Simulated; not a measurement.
# Polarisability and absorbance of two-dimensional MgH2S2 (model structure)

Wanted: the polarisability per area and the absorbance of a MgH2S2 (model structure) sheet. The structure is a model built here, which may or may not match a known phase.

Method: DFT, PBE, plane-wave PAW, default files, scalar-relativistic, independent-particle optical response without local fields.

**1. Set-up**

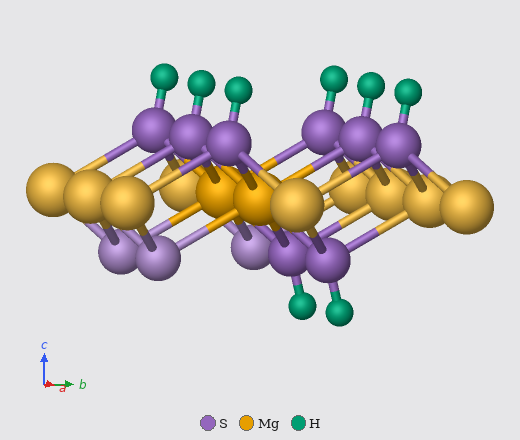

The cell as given, from the side, with the c axis up (sulfur purple, magnesium orange, hydrogen teal). 2×1×1 cells are drawn. Some periodic images of atoms are drawn too.

The cell holds 5 atoms: 2 S, 1 Mg and 2 H. Its edges and angles: a = 3.847 Å, b = 3.847 Å, c = 33.406 Å, α = 90.0°, β = 90.0°, γ = 59.8°. All O replaced by S in a single layer of MgH2O2. Vacuum lies along c. The height across the vacuum is the one that the program set for its solve, not the one typed.

**2. Relaxation**

Spectra hang on bond lengths, so the cell is first brought to its minimum.

This step: DFT, PBE, plane-wave PAW, default files, scalar-relativistic, relaxation.

Contents of input.yaml:

```yaml
crystal:
  lattice:
    - [3.84733118, 0.0, 0.0]
    - [1.93641195, 3.32449484, 0.0]
    - [0.0, 0.0, 19.97103023]
  atoms:
    - { symbol: S, position: [0.0, 0.0, 0.5635477] }
    - { symbol: S, position: [0.65815421, 0.65815421, 0.4364523] }
    - { symbol: Mg, position: [0.32734111, 0.33081311, 0.5] }
    - { symbol: H, position: [0.91421383, 0.07616783, 0.62025339] }
    - { symbol: H, position: [0.58198638, 0.74394038, 0.37974661] }
  periodic: [true, true, false]
kpoints:
  mp_grid: { grid: [8, 8, 1] }
scf:
  occupations: { method: fermi_dirac, width: 0.05 }
hamiltonian:
  xc: pbe
  pseudopotentials: { kind: paw }
output:
  forces: true
  stress: true
relax:
  f_tol: 0.02
  max_steps: 50
  cell: {}
```

Command:

```sh
> dft run input.yaml --threads 4 --pin off --max-ram 8192MiB --backend cpu --events-out ev --progress --plain --runs-dir out
```

Numbers of over 12 decimals in the logs are rounded to 6 here.

What it wrote:

```text
Warning: crystal.periodic: the lattice vector that does not repeat stood 0.000° off the slab's normal, 19.971 Å along it as the deck builds it. The run solves the slab on a vector along the normal, 33.406 Å long, with every atom where it was (on the deck's vector they left 15.17 Å outside them, and the widest stretch free of ions among them is 1.27 Å). A fractional position that the run reports is one of the run's ce [...]
crystal.periodic: the lattice vector that does not repeat stood 0.000° off the slab's normal, 19.971 Å along it as the deck builds it. The run solves the slab on a vector along the normal, 33.406 Å long, with every atom where it was (on the deck's vector they left 15.17 Å outside them, and the widest stretch free of ions among them is 1.27 Å). A fractional position that the run reports is one of the run's cell, which [...]
Engine: dft, x86_64-unknown-linux-gnu
Pseudopotentials: kind: paw
Pseudopotential: S, paw, valence charge 6, recommended cutoff 420 eV (normal), S.paw
Pseudopotential: Mg, paw, valence charge 10, recommended cutoff 420 eV (normal), Mg.paw
Pseudopotential: H, paw, valence charge 1, recommended cutoff 420 eV (normal), H.paw
Functional definition: PBE
  parameter kappa = 0.804
  parameter beta = 0.066725
  exchange = pbe_x(kappa = kappa, mu = beta*pi^2/3)
  correlation = pbe_c(beta = beta)
Crystal: 5 atoms, lattice volume = 427.281 Å³
Basis set: ecut = 420 eV, 8343 PW (Γ), exchange–correlation on 54×54×450 points (8 copies of the dense FFT grid, shifted against one another)
Bands: 17, of which v1, the nominal top of the filled ones, is band 12 counted from 1 (11 counted from 0)
Symmetry: 2 space group operations
Space group: C2 (ITA 5), of the structure as read, at distance tolerance 7.5e-5 Å
k-points: 21 of 64 (time reversal used)
Non-local potential: S, projectors of the file, l = 0: 2, l = 1: 2, l = 2: 2
Non-local potential: Mg, projectors of the file, l = 0: 3, l = 1: 2, l = 2: 1
Non-local potential: H, projectors of the file, l = 0: 2, l = 1: 1
PAW form: soft (Blöchl's): semilocal exchange-correlation on the pseudo side does not see the compensation charge
PAW one-centre angular grid: S, 110 points (default); XC on 64 Gauss nodes
PAW one-centre angular grid: Mg, 110 points (default); XC on 64 Gauss nodes
PAW one-centre angular grid: H, 110 points (default); XC on 64 Gauss nodes
Initial density: superposition of atomic densities (neutral atoms: chi_scale 0, normalization atom), corrected by the library's trained network
Initial wavefunctions: pseudopotential atomic-orbital guess
Functional: x = pbe(κ = 0.804, μ = 0.219515), c = pbe(β = 0.066725)
SCF iter   1: F=—  HF=-3761.630000 eV  |F-HF|=—  |Δ(HF+E_count)|=         —  Δρ=8.76e-4  dr2=1.89e-2  ethr=1.77e-3  ⟨swp⟩=11.6  Hψ=3138  notcnv=0
preconditioner: auto → none  [insulator: Δε(μ)=4.066 eV  Ē_g=11.176 eV  σ=0.050 eV  W_gap=1.00  n_scr=16 (ndim 8)  ℏωp=7.2 eV  f_vac=0.788  D(μ)=0.00/eV (n_scr^D=0)  ε∞_Penn≈1.4]
SCF iter   2: F=—  HF=-3761.626428 eV  |F-HF|=—  |Δ(HF+E_count)|=   3.57e-3  Δρ=5.57e-4  dr2=4.10e-3  ethr=7.87e-5  ⟨swp⟩=2.3  Hψ=748  notcnv=0  defer=21
SCF iter   3: F=—  HF=-3761.627039 eV  |F-HF|=—  |Δ(HF+E_count)|=   6.11e-4  Δρ=3.22e-4  dr2=9.28e-4  ethr=1.71e-5  ⟨swp⟩=2.0  Hψ=583  notcnv=0  defer=21
SCF iter   4: F=—  HF=-3761.626889 eV  |F-HF|=—  |Δ(HF+E_count)|=   1.50e-4  Δρ=7.06e-5  dr2=8.85e-5  ethr=3.87e-6  ⟨swp⟩=3.1  Hψ=581  notcnv=0  defer=21
SCF iter   5: F=—  HF=-3761.626860 eV  |F-HF|=—  |Δ(HF+E_count)|=   2.88e-5  Δρ=2.95e-5  dr2=3.42e-6  ethr=3.69e-7  ⟨swp⟩=2.3  Hψ=481  notcnv=0  defer=21
SCF iter   6: F=—  HF=-3761.626866 eV  |F-HF|=—  |Δ(HF+E_count)|=   5.95e-6  Δρ=7.37e-6  dr2=2.38e-7  ethr=1.43e-8  ⟨swp⟩=2.2  Hψ=521  notcnv=0  defer=21
SCF iter   7: F=-3761.626866 eV  HF=-3761.626866 eV  |F-HF|=8.62e-9  |Δ(HF+E_count)|=   4.13e-7  Δρ=1.60e-6  dr2=6.10e-9  ethr=4.17e-10  ⟨swp⟩=5.8  Hψ=1389  notcnv=0
SCF 1 converged in 7 iterations: F = -3761.626866 eV  dr2 = 6.10e-9
  greatest PAW one-centre occupation: 1.000 electrons in one spin orbital (limit 2), on the Mg atom at site 2 (counted from 0), in its partial waves of l = 0
relax step   1: F+E_penalty+E_count = -3761.62686626 eV  Δ(F+E_penalty+E_count) = +0.000e0 eV  max|allowed force component| = 6.779e0 eV/Å  Δτ_max = 0.0000 Å  P = +2.732 N/m  Ω = 427.281 Å³  fix = [c, alpha, beta]  reactions: c +0.000 N/m; alpha +0.000, beta +0.000 N/m/rad  (7 SCF iters, dr2 threshold 1.00e-7 eV, accepted)
Crystal: 5 atoms, lattice volume = 437.829 Å³
Basis set: ecut = 420 eV, 8671 PW (Γ), exchange–correlation on 54×54×450 points (8 copies of the dense FFT grid, shifted against one another)
Initial density: handed on by an earlier stage of this run
Initial wavefunctions: those handed on with the density
iter 1 solved again at ethr=9.66e-4 eV; its pass at ethr=3.10e-3 eV (dr2=2.32e-1 eV) is discarded
SCF iter   1: F=—  HF=-3762.673389 eV  |F-HF|=—  |Δ(HF+E_count)|=         —  Δρ=1.01e-2  dr2=2.39e-1  ethr=9.66e-4  ⟨swp⟩=1.2  Hψ=2646  notcnv=0
preconditioner: auto → none  [insulator: Δε(μ)=3.409 eV  Ē_g=10.477 eV  σ=0.050 eV  W_gap=1.00  n_scr=16 (ndim 8)  ℏωp=7.1 eV  f_vac=0.787  D(μ)=0.00/eV (n_scr^D=0)  ε∞_Penn≈1.5]
SCF iter   2: F=—  HF=-3762.629081 eV  |F-HF|=—  |Δ(HF+E_count)|=   4.43e-2  Δρ=4.28e-3  dr2=3.34e-2  ethr=9.66e-4  ⟨swp⟩=2.2  Hψ=616  notcnv=0  defer=1
SCF iter   3: F=—  HF=-3762.630199 eV  |F-HF|=—  |Δ(HF+E_count)|=   1.12e-3  Δρ=1.12e-3  dr2=5.29e-3  ethr=1.39e-4  ⟨swp⟩=2.6  Hψ=676  notcnv=0  defer=3
SCF iter   4: F=—  HF=-3762.629899 eV  |F-HF|=—  |Δ(HF+E_count)|=   3.01e-4  Δρ=3.60e-4  dr2=1.17e-3  ethr=2.20e-5  ⟨swp⟩=2.5  Hψ=589  notcnv=0  defer=3
SCF iter   5: F=—  HF=-3762.629660 eV  |F-HF|=—  |Δ(HF+E_count)|=   2.39e-4  Δρ=1.08e-4  dr2=3.66e-5  ethr=4.87e-6  ⟨swp⟩=2.3  Hψ=485  notcnv=0  defer=3
SCF iter   6: F=—  HF=-3762.629676 eV  |F-HF|=—  |Δ(HF+E_count)|=   1.69e-5  Δρ=1.75e-5  dr2=9.23e-7  ethr=1.53e-7  ⟨swp⟩=2.4  Hψ=528  notcnv=0  defer=3
SCF iter   7: F=-3762.629677 eV  HF=-3762.629677 eV  |F-HF|=2.37e-10  |Δ(HF+E_count)|=   8.26e-7  Δρ=3.22e-6  dr2=3.17e-8  ethr=2.08e-9  ⟨swp⟩=5.7  Hψ=1356  notcnv=0
SCF 2 converged in 7 iterations: F = -3762.629677 eV  dr2 = 3.17e-8
relax step   2: F+E_penalty+E_count = -3762.62967730 eV  Δ(F+E_penalty+E_count) = -1.003e0 eV  max|allowed force component| = 1.881e0 eV/Å  Δτ_max = 0.1926 Å  P = +1.399 N/m  Ω = 437.829 Å³  energy of the carried Pulay correction = -9.485e-4 eV  fix = [c, alpha, beta]  reactions: c +0.000 N/m; alpha -0.000, beta -0.000 N/m/rad  (7 SCF iters, dr2 threshold 5.00e-7 eV, accepted)
[...]
SCF iter   5: F=—  HF=-3762.666796 eV  |F-HF|=—  |Δ(HF+E_count)|=   3.89e-5  Δρ=9.26e-5  dr2=8.06e-5  ethr=1.54e-6  ⟨swp⟩=3.0  Hψ=557  notcnv=0
SCF iter   6: F=—  HF=-3762.666790 eV  |F-HF|=—  |Δ(HF+E_count)|=   6.01e-6  Δρ=3.35e-5  dr2=9.86e-6  ethr=3.36e-7  ⟨swp⟩=2.4  Hψ=492  notcnv=0
SCF iter   7: F=-3762.666790 eV  HF=-3762.666790 eV  |F-HF|=7.74e-8  |Δ(HF+E_count)|=   1.81e-7  Δρ=6.16e-6  dr2=2.79e-7  ethr=2.08e-9  ⟨swp⟩=4.6  Hψ=1557  notcnv=0
SCF 3 converged in 7 iterations: F = -3762.666790 eV  dr2 = 2.79e-7
relax step   3: F+E_penalty+E_count = -3762.66678996 eV  Δ(F+E_penalty+E_count) = -3.711e-2 eV  max|allowed force component| = 1.279e0 eV/Å  Δτ_max = 0.1960 Å  P = +0.826 N/m  Ω = 446.178 Å³  energy of the carried Pulay correction = -1.683e-3 eV  fix = [c, alpha, beta]  reactions: c +0.000 N/m; alpha +0.000, beta +0.000 N/m/rad  (7 SCF iters, dr2 threshold 5.00e-7 eV, accepted)
[...]
relax step   4: F+E_penalty+E_count = -3762.75792039 eV  Δ(F+E_penalty+E_count) = -9.113e-2 eV  max|allowed force component| = 3.085e-1 eV/Å  Δτ_max = 0.1620 Å  P = +0.678 N/m  Ω = 459.770 Å³  energy of the carried Pulay correction = -2.850e-3 eV  fix = [c, alpha, beta]  reactions: c +0.000 N/m; alpha +0.000, beta +0.000 N/m/rad  (6 SCF iters, dr2 threshold 5.00e-7 eV, accepted)
[...]
relax step   5: F+E_penalty+E_count = -3762.77872925 eV  Δ(F+E_penalty+E_count) = -2.081e-2 eV  max|allowed force component| = 1.462e-1 eV/Å  Δτ_max = 0.0608 Å  P = -0.054 N/m  Ω = 462.169 Å³  energy of the carried Pulay correction = -3.052e-3 eV  fix = [c, alpha, beta]  reactions: c -0.000 N/m; alpha -0.000, beta -0.000 N/m/rad  (6 SCF iters, dr2 threshold 5.00e-7 eV, accepted)
[...]
relax step   6: F+E_penalty+E_count = -3762.77964777 eV  Δ(F+E_penalty+E_count) = -9.185e-4 eV  max|allowed force component| = 3.298e-2 eV/Å  Δτ_max = 0.0090 Å  P = +0.034 N/m  Ω = 462.008 Å³  energy of the carried Pulay correction = -3.038e-3 eV  fix = [c, alpha, beta]  reactions: c +0.000 N/m; alpha +0.000, beta +0.000 N/m/rad  (5 SCF iters, dr2 threshold 5.00e-7 eV, accepted)
[...]
relax step   7: F+E_penalty+E_count = -3762.77969744 eV  Δ(F+E_penalty+E_count) = -4.967e-5 eV  max|allowed force component| = 9.297e-3 eV/Å  Δτ_max = 0.0016 Å  P = +0.029 N/m  Ω = 462.283 Å³  energy of the carried Pulay correction = -3.061e-3 eV  fix = [c, alpha, beta]  reactions: c +0.000 N/m; alpha -0.000, beta -0.000 N/m/rad  (5 SCF iters, dr2 threshold 6.80e-8 eV, accepted)
[...]
relax step   8: F+E_penalty+E_count = -3762.78265376 eV  Δ(F+E_penalty+E_count) = -2.956e-3 eV  max|allowed force component| = 8.070e-3 eV/Å  Δτ_max = 0.0000 Å  P = +0.039 N/m  Ω = 462.283 Å³  fix = [c, alpha, beta]  reactions: c +0.000 N/m; alpha -0.000, beta -0.000 N/m/rad  stress off target by 5.65e-2 N/m on what of the cell is left free  SCF on the basis re-selected at this cell (its energy is not comparable with the rows above)  (7 SCF iters)
[...]
relax step   9: F+E_penalty+E_count = -3762.78271757 eV  Δ(F+E_penalty+E_count) = -6.381e-5 eV  max|allowed force component| = 6.713e-4 eV/Å  Δτ_max = 0.0046 Å  P = +0.005 N/m  Ω = 462.918 Å³  energy of the carried Pulay correction = -3.976e-5 eV  fix = [c, alpha, beta]  reactions: c +0.000 N/m; alpha +0.000, beta +0.000 N/m/rad  (6 SCF iters, dr2 threshold 3.65e-9 eV, accepted)
iter 1 solved again at ethr=1.39e-6 eV; its pass at ethr=3.10e-3 eV (dr2=3.33e-4 eV) is discarded
SCF iter   1: F=—  HF=-3762.782511 eV  |F-HF|=—  |Δ(HF+E_count)|=         —  Δρ=1.23e-5  dr2=2.15e-8  ethr=1.39e-6  ⟨swp⟩=4.1  Hψ=3830  notcnv=0
eigensolver tolerance schedule: the retry pair's looser diagonalisation over-reported the residual by 15477.19 of it (diagonalisation noise at an unbounded share of the residual, at the tolerance the schedule requests for it); recorded, not acted on — ethr = c·dr2/N_el stays at c = 1.0e-1
preconditioner: auto → none  [insulator: Δε(μ)=3.529 eV  Ē_g=10.346 eV  σ=0.050 eV  W_gap=1.00  n_scr=16 (ndim 8)  ℏωp=6.9 eV  f_vac=0.789  D(μ)=0.00/eV (n_scr^D=0)  ε∞_Penn≈1.4]
SCF iter   2: F=—  HF=-3762.782664 eV  |F-HF|=—  |Δ(HF+E_count)|=   1.53e-4  Δρ=6.20e-6  dr2=8.58e-9  ethr=8.96e-11  ⟨swp⟩=4.2  Hψ=933  notcnv=0
SCF iter   3: F=—  HF=-3762.782727 eV  |F-HF|=—  |Δ(HF+E_count)|=   6.29e-5  Δρ=2.92e-6  dr2=2.46e-9  ethr=3.57e-11  ⟨swp⟩=2.2  Hψ=512  notcnv=0
SCF iter   4: F=—  HF=-3762.782755 eV  |F-HF|=—  |Δ(HF+E_count)|=   2.79e-5  Δρ=8.86e-7  dr2=4.55e-10  ethr=1.03e-11  ⟨swp⟩=2.5  Hψ=531  notcnv=0
SCF iter   5: F=—  HF=-3762.782761 eV  |F-HF|=—  |Δ(HF+E_count)|=   6.33e-6  Δρ=9.80e-8  dr2=2.44e-11  ethr=1.00e-12  ⟨swp⟩=6.5  Hψ=2047  notcnv=0
SCF iter   6: F=-3762.782761 eV  HF=-3762.782761 eV  |F-HF|=7.11e-9  |Δ(HF+E_count)|=   2.12e-7  Δρ=2.89e-8  dr2=3.34e-12  ethr=1.00e-12  ⟨swp⟩=7.5  Hψ=1625  notcnv=0
SCF 10 converged in 6 iterations: F = -3762.782761 eV  dr2 = 3.34e-12
relax step  10: F+E_penalty+E_count = -3762.78276123 eV  Δ(F+E_penalty+E_count) = -4.366e-5 eV  max|allowed force component| = 7.223e-4 eV/Å  Δτ_max = 0.0000 Å  P = +0.006 N/m  Ω = 462.918 Å³  fix = [c, alpha, beta]  reactions: c +0.000 N/m; alpha +0.000, beta +0.000 N/m/rad  stress off target by 1.82e-2 N/m on what of the cell is left free  SCF on the basis re-selected at this cell (its energy is not comparable with the rows above)  (6 SCF iters)
basis re-selected at this cell: Δ(F+E_penalty+E_count) = -4.366e-5 eV, ΔP = +0.000 N/m vs the last step (what re-selecting the basis moved, of the pressure what is left beyond the Pulay correction that the steps carried, after the strain that the cell walked since its last selection, with what the two solves' SCF thresholds leave and, on support functions, any second-order correction that the steps lacked; it is no m [...]
SCF converged after 6 iterations
Free energy (F): -3762.782761 eV
Harris-Foulkes:  -3762.782761 eV  (|F-HF|=7.11e-9)
Internal energy: -3762.782761 eV  (E = F + TS)
E sigma→0 (E₀):  -3762.782761 eV
Fermi energy:    -3.149450 eV
--- Per-component energies (eV) ---
  E_band       = -591.238691
  E_kinetic    = 317.257584
  E_local      = -28144.246862  (includes V_loc(G=0)·N_el)
  E_nonlocal   = 155.119973
  E_hartree    = 13678.102363
  E_xc         = -241.299229
  E_vxc        = -235.483212  (∫ρ·V_xc dr)
  E_paw        = -1494.581796  (= ΣΔE_a)
  E_vpaw       = -40.088638  (= ΣTr[D̂ρ^β])
  E_aug_tail   = -0.002374  (compensation charges beyond the density's cutoff)
  E_ewald      = 11966.867578
  E_smearing   = -0.000000  (= −TS)
  E_closure    = -0.000000  (closes the sum)
  Σ components = -3762.782761   (vs F -3762.782761, Δ=0.00e0)
--- Forces (eV/Å), atoms counted from 1 ---
  atom   1  S     -0.00029447    -0.00040761     0.00072228
  atom   2  S      0.00050043     0.00004930    -0.00072228
  atom   3  Mg     0.00002597    -0.00004518     0.00000000
  atom   4  H     -0.00039332     0.00004233    -0.00053078
  atom   5  H      0.00016138     0.00036117     0.00053078
  max |Σ_I F_I| component: 1.50e-8 eV/Å
--- 2D stress c σ (N/m, compression-positive) ---
       -0.000619      -0.010806      -0.000000
       -0.010806       0.011969       0.000000
       -0.000000       0.000000      -0.000000
  P = ½ c Tr σ = 0.0057 N/m
--- Relaxed structure (8 steps of the walk, 8 accepted, 2 SCFs on fresh bases) ---
  F+E_penalty+E_count = -3762.78276123 eV   max|allowed force component| = 7.223e-4 eV/Å   (the final SCF, on the basis selected at the relaxed cell)
  cell:  # Å, volume = 462.9175 Å³
    - [4.001991, -0.00440854, 0]
    - [2.010445, 3.460356, 0]
    - [0, 0, 33.406336]
  atoms:
    - { symbol: S, position: [-0.036848, 0.028751, 0.335810] }
    - { symbol: S, position: [0.629403, 0.695002, 0.262011] }
    - { symbol: Mg, position: [0.296246, 0.361908, 0.298911] }
    - { symbol: H, position: [0.962912, 0.028171, 0.376232] }
    - { symbol: H, position: [0.629983, 0.695243, 0.221589] }
```

The job ended after 27 s (4 threads of INTEL XEON PLATINUM 8581C at 2.10GHz (Emerald Rapids), shared host; peak memory 0.73 GiB; 99 s of CPU time).

With the open boundary the program solves in a cell lengthened to 33.4 Å along the normal; volumes below are of that cell.

Relaxation path:

| step | energy less that of the first step (eV) | largest force component (eV/Å) | volume (Å³) |
| --- | --- | --- | --- |
| 1 | 0.0000 | 6.7791 | 427.28 |
| 2 | -1.0028 | 1.8808 | 437.83 |
| 3 | -1.0399 | 1.2794 | 446.18 |
| 4 | -1.1311 | 0.3085 | 459.77 |
| 5 | -1.1519 | 0.1462 | 462.17 |
| 6 | -1.1528 | 0.0330 | 462.01 |
| 7 | -1.1528 | 0.0093 | 462.28 |
| 8* | -1.1558 | 0.0081 | 462.28 |
| 9 | -1.1559 | 0.0007 | 462.92 |
| 10* | -1.1559 | 0.0007 | 462.92 |

Relaxation steps marked * repeat the geometry before them on a plane-wave basis chosen anew for their cell, so energy and pressure can jump there.

The run keeps the 2 symmetry operations that it works with, so distortions that break them were not tested.

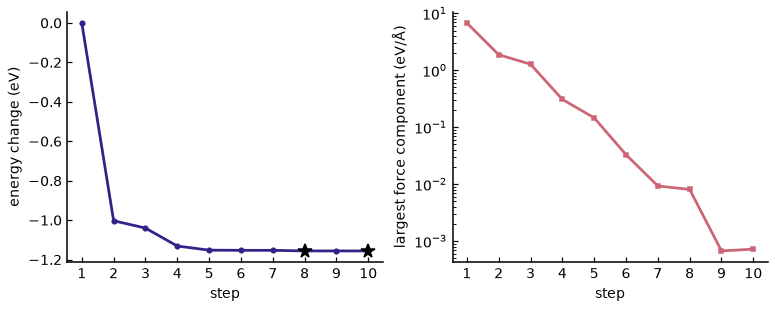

Energy and largest force along the relaxation. Stars mark steps on a basis chosen anew.

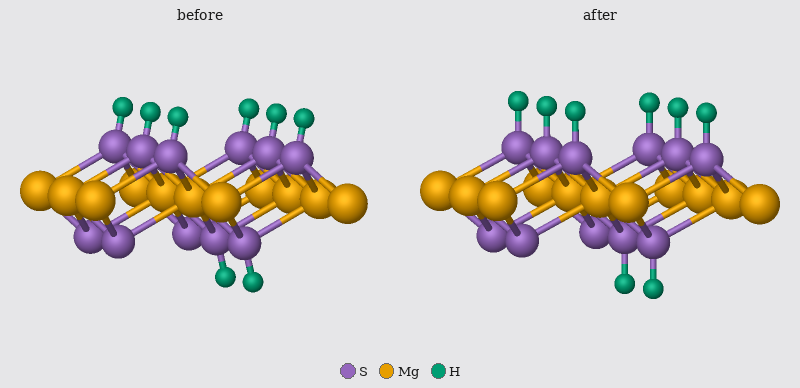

The structure before and after the relaxation, drawn at the same scale.

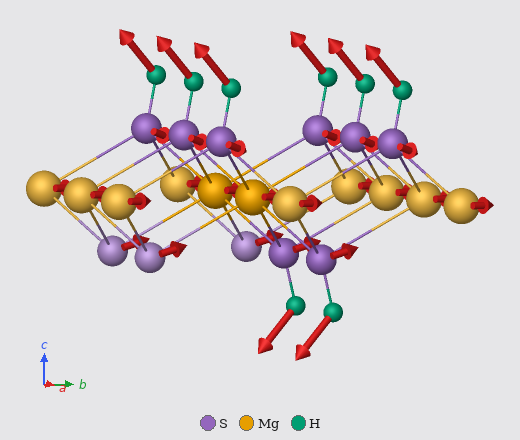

Displacements in the relaxation, exaggerated, measured against the changing cell; the longest in the cell stands for 0.27 Å. 2×1×1 cells are drawn. Some periodic images of atoms are drawn too.

| cell as run | before | after | change |
| --- | --- | --- | --- |
| a (Å) | 3.847 | 4.002 | +4.0 % |
| b (Å) | 3.847 | 4.002 | +4.0 % |
| γ (°) | 59.78 | 59.91 | +0.2 % |

The atoms that moved most (Å, along periodic axes as changes of fractional coordinates times the final cell, across vacuum about the mean position):

| atom | dx | dy | dz | length |
| --- | --- | --- | --- | --- |
| H4 | 0.098 | -0.166 | 0.181 | 0.265 |
| H5 | 0.094 | -0.169 | -0.181 | 0.265 |
| S2 | -0.041 | 0.128 | 0.036 | 0.139 |
| S1 | -0.090 | 0.100 | -0.036 | 0.139 |
| Mg3 | -0.062 | 0.108 | 0.000 | 0.124 |

The relaxed structure:

```xyz
5
Lattice="4.0020 -0.0044 0.0000 2.0104 3.4604 0.0000 0.0000 0.0000 33.4063" Properties=species:S:1:pos:R:3
S    -0.0897    0.0997   11.2182
S     3.9161    2.4022    8.7528
Mg    1.9132    1.2510    9.9855
H     3.9102    0.0932   12.5685
H     3.9189    2.4030    7.4025
```

The relaxation ends with a largest force component of 7.2e-4 eV/Å.

(Part 1 of 2 ends here.)

[Logs are printed without paths, hosts, clocks, repeated set-up lines and the standing remarks that a program may print on its own settings, such as how far it seeks lower states.]

[Hosts, paths, dates, database ids (printed as entryN), source tags and the programs' standing remarks are cut or masked in the printed files.]
